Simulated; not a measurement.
**F_i (4-fold void) in YF3 (Pnma), charge 0**

Wanted: the geometry of F_i (4-fold void) at charge 0 in YF3 (Pnma), and the states that it brings. We take a cell of 64 host atoms with 1 F put in.

Method: plane-wave PAW DFT, PBEsol; relaxation and single points of a defect supercell.

## Step 1: The starting structure

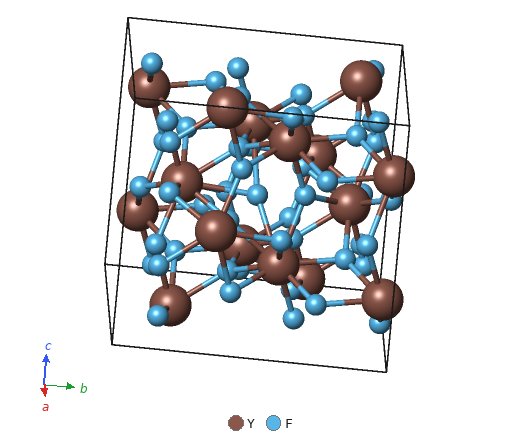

The cell as given, slightly off an axis (yttrium brown, fluorine blue).

The cell holds 65 atoms: 16 Y and 49 F. Its edges and angles: a = 9.320 Å, b = 9.320 Å, c = 8.738 Å, α = 90.0°, β = 90.0°, γ = 85.6°. It derives from YF3 (space group Pnma). Nearest the centre at fractional (0.287, 0.217, 0.002): F65 at 0.00 Å, F9 at 1.80 Å, F43 at 1.81 Å, F53 at 1.81 Å, F19 at 1.82 Å, F63 at 2.27 Å, Y7 at 2.59 Å, Y37 at 2.59 Å.

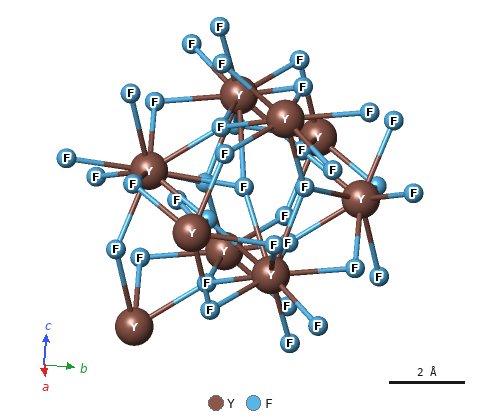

The atoms within 5 Å of the centre.

As a file:

```xyz
65
Lattice="6.3310 6.8394 0.0000 -6.3310 6.8394 0.0000 0.0000 0.0000 8.7381" Properties=species:S:1:pos:R:3 pbc="T T T"
Y    -2.3368    5.1295    4.1010
Y     3.9943    5.1295    4.1010
Y    -0.8287    1.7098    1.9165
Y    -0.8287    8.5492    1.9165
Y     0.8287    5.1295    2.4525
Y     0.8287   11.9689    2.4525
Y    -3.9943    8.5492    0.2680
Y     2.3368    8.5492    0.2680
F     1.0450    2.9878    1.6515
F     1.0450    9.8272    1.6515
F     2.1205    3.8515    3.8360
F     2.1205   10.6909    3.8360
F    -2.1205    7.2712    0.5330
F     4.2105    7.2712    0.5330
F    -1.0450    6.4075    2.7175
F     5.2860    6.4075    2.7175
F    -3.0192    8.5492    2.5753
F     3.3118    8.5492    2.5753
F    -0.1463    5.1295    0.3908
F    -0.1463   11.9689    0.3908
F     0.1463    1.7098    3.9782
F     0.1463    8.5492    3.9782
F    -3.3118    5.1295    1.7937
F     3.0192    5.1295    1.7937
F    -5.2860    7.2712    1.6515
F     1.0450    7.2712    1.6515
F    -4.2105    6.4075    3.8360
F     2.1205    6.4075    3.8360
F    -2.1205    2.9878    0.5330
F    -2.1205    9.8272    0.5330
F    -1.0450    3.8515    2.7175
F    -1.0450   10.6909    2.7175
Y    -2.3368    5.1295    8.4700
Y     3.9943    5.1295    8.4700
Y    -0.8287    1.7098    6.2855
Y    -0.8287    8.5492    6.2855
Y     0.8287    5.1295    6.8216
Y     0.8287   11.9689    6.8216
Y    -3.9943    8.5492    4.6370
Y     2.3368    8.5492    4.6370
F     1.0450    2.9878    6.0206
F     1.0450    9.8272    6.0206
F     2.1205    3.8515    8.2051
F     2.1205   10.6909    8.2051
F    -2.1205    7.2712    4.9020
F     4.2105    7.2712    4.9020
F    -1.0450    6.4075    7.0865
F     5.2860    6.4075    7.0865
F    -3.0192    8.5492    6.9444
F     3.3118    8.5492    6.9444
F    -0.1463    5.1295    4.7598
F    -0.1463   11.9689    4.7598
F     0.1463    1.7098    8.3472
F     0.1463    8.5492    8.3472
F    -3.3118    5.1295    6.1627
F     3.0192    5.1295    6.1627
F    -5.2860    7.2712    6.0206
F     1.0450    7.2712    6.0206
F    -4.2105    6.4075    8.2051
F     2.1205    6.4075    8.2051
F    -2.1205    2.9878    4.9020
F    -2.1205    9.8272    4.9020
F    -1.0450    3.8515    7.0865
F    -1.0450   10.6909    7.0865
F     0.4424    3.4526    0.0151
```

Known beforehand: the electronic dielectric constant, (2.82, 2.74, 2.68), and the static one, (10.04, 9.91, 15.72), from a response run on this crystal (DFPT, PBEsol) at that run's own cell.

The cell's shortest repeat is 8.7 Å.

The total moment is held at 1 μB.

## Step 2: Geometry, PBEsol

Each atom starts 0.05 Å or so off its site in a random direction. Forces are taken at one point at (¼, ¼, ¼). The electron count is odd, so at least one spin is unpaired; this run locks the moment at 1 μB.

File q0_M1.relax/input.yaml:

```yaml
crystal:
  lattice:
    - [6.33103595, 6.83936158, 0.0]
    - [-6.33103595, 6.83936158, 0.0]
    - [0.0, 0.0, 4.36903083]
  atoms:
    - { symbol: "Y", position: [0.19045052, 0.55954948, 0.93865484] }
    - { symbol: "Y", position: [0.69045052, 0.05954948, 0.93865484] }
    - { symbol: "Y", position: [0.05954948, 0.19045052, 0.43865484] }
    - { symbol: "Y", position: [0.55954948, 0.69045052, 0.43865484] }
    - { symbol: "Y", position: [0.44045052, 0.30954948, 0.56134516] }
    - { symbol: "Y", position: [0.94045052, 0.80954948, 0.56134516] }
    - { symbol: "Y", position: [0.30954948, 0.94045052, 0.06134516] }
    - { symbol: "Y", position: [0.80954948, 0.44045052, 0.06134516] }
    - { symbol: F, position: [0.30095837, 0.13589913, 0.3780092] }
    - { symbol: F, position: [0.80095837, 0.63589913, 0.3780092] }
    - { symbol: F, position: [0.44904163, 0.11410087, 0.8780092] }
    - { symbol: F, position: [0.94904163, 0.61410087, 0.8780092] }
    - { symbol: F, position: [0.36410087, 0.69904163, 0.1219908] }
    - { symbol: F, position: [0.86410087, 0.19904163, 0.1219908] }
    - { symbol: F, position: [0.38589913, 0.55095837, 0.6219908] }
    - { symbol: F, position: [0.88589913, 0.05095837, 0.6219908] }
    - { symbol: F, position: [0.38655222, 0.86344778, 0.58945129] }
    - { symbol: F, position: [0.88655222, 0.36344778, 0.58945129] }
    - { symbol: F, position: [0.36344778, 0.38655222, 0.08945129] }
    - { symbol: F, position: [0.86344778, 0.88655222, 0.08945129] }
    - { symbol: F, position: [0.13655222, 0.11344778, 0.91054871] }
    - { symbol: F, position: [0.63655222, 0.61344778, 0.91054871] }
    - { symbol: F, position: [0.11344778, 0.63655222, 0.41054871] }
    - { symbol: F, position: [0.61344778, 0.13655222, 0.41054871] }
    - { symbol: F, position: [0.11410087, 0.94904163, 0.3780092] }
    - { symbol: F, position: [0.61410087, 0.44904163, 0.3780092] }
    - { symbol: F, position: [0.13589913, 0.80095837, 0.8780092] }
    - { symbol: F, position: [0.63589913, 0.30095837, 0.8780092] }
    - { symbol: F, position: [0.05095837, 0.38589913, 0.1219908] }
    - { symbol: F, position: [0.55095837, 0.88589913, 0.1219908] }
    - { symbol: F, position: [0.19904163, 0.36410087, 0.6219908] }
    - { symbol: F, position: [0.69904163, 0.86410087, 0.6219908] }
  supercell: [1, 1, 2]
  defects:
    - { interstitial: { symbol: F, position: [0.287349, 0.217469, 0.00173] } }
basis:
  ecutwfc: 420
  xc_grid: 2
hamiltonian:
  xc: pbesol
kpoints:
  mp_grid: { grid: [1, 1, 1], shift: [0.25, 0.25, 0.25] }
magnetization:
  spin_polarized: true
  initial_magnetization: 1
  spin_locking: { lock_magnetization: hard }
scf:
  occupations: { method: fixed }
  max_iter: 60
output:
  forces: true
  charged_corrections: { epsilon: [2.82, 2.74, 2.68], static_epsilon: [10.04, 9.91, 15.72] }
relax:
  f_tol: 0.02
  max_steps: 80
  random_displacement: { amplitude: 0.05, seed: 9636 }
checkpoint:
  write: "../q0_M1.relax.run"
  compress: false
  write_wavefunctions: true
  write_every: 100000
```

Command:

```bash
$ dft run input.yaml --threads 4 --pin off --max-ram 7536MiB --backend cpu --events-out ev --progress --plain --runs-dir out
```

Numbers of over 12 decimals in the logs are rounded to 6 here.

Log:

```text
[... repeated set-up lines and file paths are left out, and long positions are rounded to six places ...]
Engine: dft, x86_64-unknown-linux-gnu
Pseudopotentials: kind: paw
Pseudopotential: Y, paw, valence charge 11, recommended cutoff 420 eV (normal), Y.paw
Pseudopotential: F, paw, valence charge 7, recommended cutoff 420 eV (normal), F.paw
Functional definition: PBEsol
  exchange = pbesol_x
  correlation = pbesol_c
Crystal: 65 atoms, lattice volume = 756.720 Å³
Basis set: ecut = 420 eV, 14795 PW (Γ), exchange–correlation on 128×128×120 points (8 copies of the dense FFT grid, shifted against one another)
Bands: 325, of which v1, the nominal top of the filled ones, is band 260 counted from 1 (259 counted from 0)
Symmetry: 1 space group operations
k-points: 1
Non-local potential: Y, projectors of the file, l = 0: 3, l = 1: 2, l = 2: 2, l = 3: 1
Non-local potential: F, projectors of the file, l = 0: 2, l = 1: 2, l = 2: 1
PAW form: soft (Blöchl's): semilocal exchange-correlation on the pseudo side does not see the compensation charge
PAW frozen core: Y, regenerated for the run's functional, and the local potential with it (the file was generated under x = pbe(κ = 0.804, μ = 0.219515), c = pbe(β = 0.066725))
PAW frozen core: F, regenerated for the run's functional, and the local potential with it (the file was generated under x = pbe(κ = 0.804, μ = 0.219515), c = pbe(β = 0.066725))
PAW one-centre angular grid: Y, 590 points (default); XC on 64 Gauss nodes
PAW one-centre angular grid: F, 110 points (default); XC on 64 Gauss nodes
Initial density: superposition of atomic densities (chi_scale 0.1, normalization cell, long waves kept (reshape's long-wave potential 0.24 eV rms))
Starting moments: Σ|m| = 1 μB on 65 of 65 sites
Initial wavefunctions: pseudopotential atomic-orbital guess
Functional: x = pbesol(κ = 0.804, μ = 0.123457), c = pbesol(β = 0.046)
SCF iter   1: F=—  HF=-100091.297372 eV  |F-HF|=—  |Δ(HF+E_count)|=         —  Δρ=6.24e-2 (↑6.24e-2 ↓6.01e-2)  dr2=1.28e2  dr2_m=9.44e-2  M=1.000 μB ∫|m|=1.035 μB  β_m=0.30  ethr=3.10e-3  ⟨swp⟩=5.0  Hψ=1906  notcnv=0  defer=114
preconditioner: auto → Resta (q_TF=auto, 2.562 Å⁻¹)  ε∞=4.4  [insulator: Δε(μ)=0.121 eV  Ē_g=16.074 eV  n_scr=218 (ndim 8)  ℏωp=29.8 eV  f_vac=0.000  ε∞_Penn≈4.4]
spin=Collinear: Resta preconditioning applied to the charge; magnetization (m = ρ↑ − ρ↓) channel mixes plain (no charge-response kernel on spin).
SCF iter   2: F=—  HF=-100071.846529 eV  |F-HF|=—  |Δ(HF+E_count)|=    1.95e1  Δρ=2.90e-2 (↑2.90e-2 ↓2.55e-2)  dr2=2.05e1  dr2_m=1.00e0  M=1.000 μB ∫|m|=1.083 μB  β_m=0.35  ethr=3.10e-3  ⟨swp⟩=3.5  Hψ=1210  notcnv=0  defer=122
SCF iter   3: F=—  HF=-100067.654683 eV  |F-HF|=—  |Δ(HF+E_count)|=    4.19e0  Δρ=1.64e-2 (↑1.42e-2 ↓1.64e-2)  dr2=6.90e0  dr2_m=5.71e-1  M=1.000 μB ∫|m|=1.081 μB  β_m=0.47  ethr=3.10e-3  ⟨swp⟩=2.5  Hψ=1004  notcnv=0  defer=117
SCF iter   4: F=—  HF=-100066.012205 eV  |F-HF|=—  |Δ(HF+E_count)|=    1.64e0  Δρ=6.11e-3 (↑5.27e-3 ↓6.11e-3)  dr2=1.27e0  dr2_m=4.28e-2  M=1.000 μB ∫|m|=1.088 μB  β_m=0.53  ethr=1.33e-3  ⟨swp⟩=3.0  Hψ=1231  notcnv=0  defer=126
SCF iter   5: F=—  HF=-100065.783272 eV  |F-HF|=—  |Δ(HF+E_count)|=   2.29e-1  Δρ=2.75e-3 (↑2.52e-3 ↓2.75e-3)  dr2=1.84e-1  dr2_m=1.94e-3  M=1.000 μB ∫|m|=1.100 μB  β_m=0.63  ethr=2.45e-4  ⟨swp⟩=3.5  Hψ=1147  notcnv=0  defer=127
SCF iter   6: F=—  HF=-100065.795932 eV  |F-HF|=—  |Δ(HF+E_count)|=   1.27e-2  Δρ=1.60e-3 (↑1.32e-3 ↓1.60e-3)  dr2=4.77e-2  dr2_m=2.71e-3  M=1.000 μB ∫|m|=1.102 μB  β_m=0.66  ethr=3.55e-5  ⟨swp⟩=3.0  Hψ=931  notcnv=0  defer=127
SCF iter   7: F=—  HF=-100065.801936 eV  |F-HF|=—  |Δ(HF+E_count)|=   6.00e-3  Δρ=6.15e-4 (↑3.89e-4 ↓6.15e-4)  dr2=4.57e-3  dr2_m=5.02e-4  M=1.000 μB ∫|m|=1.100 μB  β_m=0.70  ethr=9.19e-6  ⟨swp⟩=3.0  Hψ=1191  notcnv=0  defer=127
SCF iter   8: F=—  HF=-100065.805028 eV  |F-HF|=—  |Δ(HF+E_count)|=   3.09e-3  Δρ=3.59e-4 (↑2.48e-4 ↓3.59e-4)  dr2=1.57e-3  dr2_m=1.07e-4  M=1.000 μB ∫|m|=1.099 μB  β_m=0.70  ethr=8.80e-7  ⟨swp⟩=2.5  Hψ=1086  notcnv=0  defer=127
SCF iter   9: F=—  HF=-100065.805424 eV  |F-HF|=—  |Δ(HF+E_count)|=   3.95e-4  Δρ=5.23e-5 (↑5.23e-5 ↓4.99e-5)  dr2=7.17e-5  dr2_m=2.72e-6  M=1.000 μB ∫|m|=1.099 μB  β_m=0.83  ethr=3.03e-7  ⟨swp⟩=2.0  Hψ=1021  notcnv=0  defer=127
SCF iter  10: F=-100065.805484 eV  HF=-100065.805484 eV  |F-HF|=4.73e-7  |Δ(HF+E_count)|=   6.04e-5  Δρ=1.82e-5 (↑1.67e-5 ↓1.82e-5)  dr2=7.00e-6  dr2_m=8.60e-8  M=1.000 μB ∫|m|=1.099 μB  ethr=1.93e-9  ⟨swp⟩=2.0  Hψ=2197  notcnv=0
SCF 1 converged in 10 iterations: F = -100065.805484 eV  dr2 = 7.00e-6
  greatest PAW one-centre occupation: 0.993 electrons in one spin orbital (limit 2), on the Y atom at site 7 (counted from 0), in its partial waves of l = 0
relax step   1: F+E_penalty+E_count = -100065.80548352 eV  Δ(F+E_penalty+E_count) = +0.000e0 eV  max|allowed force component| = 6.635e0 eV/Å  Δτ_max = 0.0000 Å  (10 SCF iters, dr2 threshold 1.00e-5 eV, accepted)
[... the SCF cycles and remarks between the steps are left out from here to the last step ...]
relax step   2: F+E_penalty+E_count = -100069.19086831 eV  Δ(F+E_penalty+E_count) = -3.385e0 eV  max|allowed force component| = 1.812e0 eV/Å  Δτ_max = 0.1973 Å  (7 SCF iters, dr2 threshold 1.00e-4 eV, accepted)
relax step   3: F+E_penalty+E_count = -100069.80345781 eV  Δ(F+E_penalty+E_count) = -6.126e-1 eV  max|allowed force component| = 4.787e-1 eV/Å  Δτ_max = 0.2000 Å  (7 SCF iters, dr2 threshold 1.00e-4 eV, accepted)
relax step   4: F+E_penalty+E_count = -100069.73200796 eV  Δ(F+E_penalty+E_count) = +7.145e-2 eV  max|allowed force component| = 8.668e-1 eV/Å  Δτ_max = 0.2000 Å  (8 SCF iters, dr2 threshold 1.60e-5 eV, rejected (line search))
relax step   5: F+E_penalty+E_count = -100069.87089403 eV  Δ(F+E_penalty+E_count) = -6.744e-2 eV  max|allowed force component| = 1.789e-1 eV/Å  Δτ_max = 0.0854 Å  (9 SCF iters, accepted)
relax step   6: F+E_penalty+E_count = -100069.88269367 eV  Δ(F+E_penalty+E_count) = -1.180e-2 eV  max|allowed force component| = 2.153e-1 eV/Å  Δτ_max = 0.1000 Å  (8 SCF iters, dr2 threshold 2.23e-6 eV, accepted)
relax step   7: F+E_penalty+E_count = -100069.90390700 eV  Δ(F+E_penalty+E_count) = -2.121e-2 eV  max|allowed force component| = 2.505e-1 eV/Å  Δτ_max = 0.1474 Å  (8 SCF iters, dr2 threshold 6.48e-6 eV, accepted)
relax step   8: F+E_penalty+E_count = -100069.94001649 eV  Δ(F+E_penalty+E_count) = -3.611e-2 eV  max|allowed force component| = 2.603e-1 eV/Å  Δτ_max = 0.1959 Å  (7 SCF iters, dr2 threshold 6.28e-5 eV, accepted)
[...]
relax step  14: F+E_penalty+E_count = -100070.09991633 eV  Δ(F+E_penalty+E_count) = -1.155e-2 eV  max|allowed force component| = 8.983e-2 eV/Å  Δτ_max = 0.1500 Å  (9 SCF iters, dr2 threshold 5.63e-7 eV, accepted)
relax step  15: F+E_penalty+E_count = -100070.11688972 eV  Δ(F+E_penalty+E_count) = -1.697e-2 eV  max|allowed force component| = 3.752e-1 eV/Å  Δτ_max = 0.1950 Å  (8 SCF iters, dr2 threshold 1.59e-6 eV, accepted)
relax step  16: F+E_penalty+E_count = -100070.13493975 eV  Δ(F+E_penalty+E_count) = -1.805e-2 eV  max|allowed force component| = 6.483e-1 eV/Å  Δτ_max = 0.1929 Å  (6 SCF iters, dr2 threshold 1.00e-4 eV, accepted)
relax step  17: F+E_penalty+E_count = -100070.25791697 eV  Δ(F+E_penalty+E_count) = -1.230e-1 eV  max|allowed force component| = 1.802e-1 eV/Å  Δτ_max = 0.2000 Å  (7 SCF iters, dr2 threshold 1.00e-4 eV, accepted)
relax step  18: F+E_penalty+E_count = -100070.27362885 eV  Δ(F+E_penalty+E_count) = -1.571e-2 eV  max|allowed force component| = 1.963e-1 eV/Å  Δτ_max = 0.1220 Å  (8 SCF iters, dr2 threshold 2.51e-6 eV, accepted)
relax step  19: F+E_penalty+E_count = -100070.27030552 eV  Δ(F+E_penalty+E_count) = +3.323e-3 eV  max|allowed force component| = 2.555e-1 eV/Å  Δτ_max = 0.0316 Å  (7 SCF iters, dr2 threshold 2.98e-6 eV, rejected (line search))
relax step  20: F+E_penalty+E_count = -100070.27853965 eV  Δ(F+E_penalty+E_count) = -4.911e-3 eV  max|allowed force component| = 3.781e-2 eV/Å  Δτ_max = 0.0158 Å  (9 SCF iters, accepted)
SCF iter   1: F=—  HF=-100070.277153 eV  |F-HF|=—  |Δ(HF+E_count)|=         —  Δρ=5.36e-4 (↑1.83e-4 ↓5.36e-4)  dr2=6.15e-4  dr2_m=6.72e-4  M=1.000 μB ∫|m|=1.107 μB  β_m=0.30  ethr=1.67e-6  ⟨swp⟩=4.0  Hψ=1367  notcnv=0  defer=127
SCF iter   2: F=—  HF=-100070.277264 eV  |F-HF|=—  |Δ(HF+E_count)|=   1.12e-4  Δρ=3.74e-4 (↑1.35e-4 ↓3.74e-4)  dr2=2.71e-4  dr2_m=3.49e-4  M=1.000 μB ∫|m|=1.107 μB  β_m=0.64  ethr=1.19e-7  ⟨swp⟩=1.5  Hψ=938  notcnv=0  defer=118
SCF iter   3: F=—  HF=-100070.277413 eV  |F-HF|=—  |Δ(HF+E_count)|=   1.49e-4  Δρ=9.32e-5 (↑3.82e-5 ↓9.32e-5)  dr2=7.99e-5  dr2_m=1.04e-5  M=1.000 μB ∫|m|=1.107 μB  β_m=0.52  ethr=5.23e-8  ⟨swp⟩=2.0  Hψ=1023  notcnv=0  defer=115
SCF iter   4: F=—  HF=-100070.278781 eV  |F-HF|=—  |Δ(HF+E_count)|=   1.37e-3  Δρ=1.67e-5 (↑1.67e-5 ↓1.65e-5)  dr2=2.81e-6  dr2_m=6.50e-7  M=1.000 μB ∫|m|=1.107 μB  β_m=0.62  ethr=1.54e-8  ⟨swp⟩=2.0  Hψ=1022  notcnv=0  defer=115
SCF iter   5: F=—  HF=-100070.278781 eV  |F-HF|=—  |Δ(HF+E_count)|=   6.46e-8  Δρ=5.92e-6 (↑5.57e-6 ↓5.92e-6)  dr2=5.58e-7  dr2_m=1.81e-8  M=1.000 μB ∫|m|=1.107 μB  β_m=0.58  ethr=5.42e-10  ⟨swp⟩=2.0  Hψ=1022  notcnv=0  defer=115
iter 6 did not close the SCF: its close was put off for a magnetic moment that had not settled (scf_convergence_deferred on its scf_iter line)
SCF iter   6: F=-100070.278781 eV  HF=-100070.278781 eV  |F-HF|=5.73e-9  |Δ(HF+E_count)|=   6.71e-8  Δρ=1.96e-6 (↑1.25e-6 ↓1.96e-6)  dr2=6.39e-8  dr2_m=3.32e-9  M=1.000 μB ∫|m|=1.107 μB  β_m=0.69  ethr=1.93e-11  ⟨swp⟩=2.0  Hψ=2199  notcnv=0
SCF iter   7: F=-100070.278781 eV  HF=-100070.278781 eV  |F-HF|=3.46e-9  |Δ(HF+E_count)|=   1.09e-8  Δρ=8.55e-7 (↑6.74e-7 ↓8.55e-7)  dr2=1.52e-8  dr2_m=4.60e-10  M=1.000 μB ∫|m|=1.107 μB  ethr=1.23e-11  ⟨swp⟩=1.0  Hψ=1680  notcnv=0
SCF 21 converged in 7 iterations: F = -100070.278781 eV  dr2 = 1.52e-8
relax step  21: F+E_penalty+E_count = -100070.27878091 eV  Δ(F+E_penalty+E_count) = -2.413e-4 eV  max|allowed force component| = 1.641e-2 eV/Å  Δτ_max = 0.0073 Å  (7 SCF iters, accepted)
NSCF: frozen V_eff on 1 k-points
the band table was solved once a step of the walk had ended and its energy, with any forces and stress, was formed, with the checks that follow a solve (2685 applications of the Hamiltonian). They found nothing against the state; [...]
SCF converged after 7 iterations
Stability checked in part: among states of this total moment the steps that led to this state did not find it unstable. No probe was made; neither looks for a lower state of another moment (fixed_total_moment; see scf.lower_state_search)
Magnetization: 1.0000 μB (260.0000 up, 259.0000 down)
Absolute magnetization: 1.1080 μB (∫|ρ↑−ρ↓|, with the PAW one-centre terms)
Spin contamination: 0.0021 ħ² per cell (⟨S²⟩ above its minimum at these occupations)
Per-site moments (μB) at R_I (Å): [(-9.650240275573621e-5, 0.924926), (-1.5911031793436794e-5, 0.916089), (-6.1225178782492006e-6, 0.935208), [... 62 left out ...]
Free energy (F): -100070.278781 eV
Harris-Foulkes:  -100070.278781 eV  (|F-HF|=3.46e-9)
Internal energy: -100070.278781 eV  (E = F + TS)
E sigma→0 (E₀):  -100070.278781 eV
Fermi energy:    5.998007 (↑ 5.998007, ↓ 5.800927) eV
--- Per-component energies (eV) ---
  E_band       = -2516.907507
  E_kinetic    = 15015.138541
  E_local      = -32936.027491  (includes V_loc(G=0)·N_el)
  E_nonlocal   = 4432.287488
  E_hartree    = 11628.733419
  E_xc         = -6632.927916
  E_vxc        = -8183.856006  (∫ρ·V_xc dr)
  E_paw        = -53867.250893  (= ΣΔE_a)
  E_vpaw       = -4102.017638  (= ΣTr[D̂ρ^β])
  E_aug_tail   = 0.100166  (compensation charges beyond the density's cutoff)
  E_ewald      = -37714.792149
  E_core_change = 4.460054  (= ΣΔE_core)
  E_smearing   = -0.000000  (= −TS)
  E_closure    = -0.000000  (closes the sum)
  Σ components = -100070.278781   (vs F -100070.278781, Δ=0.00e0)
--- Forces (eV/Å), atoms counted from 1 ---
  atom   1  Y      0.00347781     0.00061555     0.00427716
  atom   2  Y      0.00129005    -0.00132526     0.00101491
  [... 4 atoms left out ...]
  atom   7  Y      0.00043591    -0.00647584    -0.00186838
  [... 1 atom left out ...]
  atom   9  F     -0.00003336     0.00703326    -0.00633842
  [... 9 atoms left out ...]
  atom  19  F     -0.00826324     0.00721519     0.00303492
  [... 9 atoms left out ...]
  atom  29  F      0.00114867     0.00366022    -0.00238963
  [... 7 atoms left out ...]
  atom  37  Y     -0.00517314     0.00372687    -0.01325374
  [... 3 atoms left out ...]
  atom  41  F     -0.00046606     0.00418327     0.00273123
  [... 1 atom left out ...]
  atom  43  F     -0.01351827     0.00202538     0.00249727
  [... 9 atoms left out ...]
  atom  53  F      0.00101380     0.00094939    -0.00078025
  [... 9 atoms left out ...]
  atom  63  F      0.00215629     0.00326117     0.00534937
  [... 1 atom left out ...]
  atom  65  F      0.01082740    -0.01113068    -0.00749642
  max |Σ_I F_I| component: 1.19e-4 eV/Å
--- Band table (eV) ---
  k-point 0 ↑: bands = ["-32.9090", "-32.8601", "-32.8407", "-32.8307", [... 317 left out ...] "15.7649", "15.7912", "15.8170", "15.8288"]
  k-point 0 ↓: bands = ["-32.9113", "-32.8603", "-32.8407", "-32.8307", [... 317 left out ...] "15.7671", "15.7934", "15.8183", "15.8310"]
--- Relaxed structure (21 steps of the walk, 18 accepted, 0 SCFs on fresh bases) ---
  F+E_penalty+E_count = -100070.27878091 eV   max|allowed force component| = 1.641e-2 eV/Å
  atoms:
    - { symbol: Y, position: [0.188042, 0.558806, 0.466458] }
    - { symbol: Y, position: [0.690788, 0.056383, 0.464760] }
    [... 4 atoms left out ...]
    - { symbol: Y, position: [0.307736, 0.938703, 0.030695] }
    [... 1 atom left out ...]
    - { symbol: F, position: [0.299479, 0.124315, 0.199749] }
    [... 9 atoms left out ...]
    - { symbol: F, position: [0.340027, 0.461636, 0.105444] }
    [... 9 atoms left out ...]
    - { symbol: F, position: [0.049790, 0.387340, 0.058441] }
    [... 7 atoms left out ...]
    - { symbol: Y, position: [0.446785, 0.300971, 0.763978] }
    [... 3 atoms left out ...]
    - { symbol: F, position: [0.298417, 0.133026, 0.685567] }
    [... 1 atom left out ...]
    - { symbol: F, position: [0.459492, 0.086205, 0.913879] }
    [... 9 atoms left out ...]
    - { symbol: F, position: [0.137995, 0.114199, 0.955727] }
    [... 9 atoms left out ...]
    - { symbol: F, position: [0.201359, 0.363082, 0.809368] }
    [... 1 atom left out ...]
    - { symbol: F, position: [0.393155, 0.282305, 0.015387] }
```

Elapsed: 5.9 min, on 4 threads of AMD EPYC 7R13 (Zen 3), shared host; peak memory 2.9 GiB.

(Continued in part 2 of 2.)

[Logs are printed without paths, hosts, clocks, repeated set-up lines and the standing remarks that a program may print on its own settings, such as how far it seeks lower states.]

[Hosts, paths, dates, database ids (printed as entryN), source tags and the programs' standing remarks are cut or masked in the printed files.]

[A defect's name tells the site on which it was built; relaxed atoms can leave that site.]

[For some hosts the program warned that the k-mesh of the response run may be too coarse for force constants and the static dielectric constant; such warnings are not shown here.]
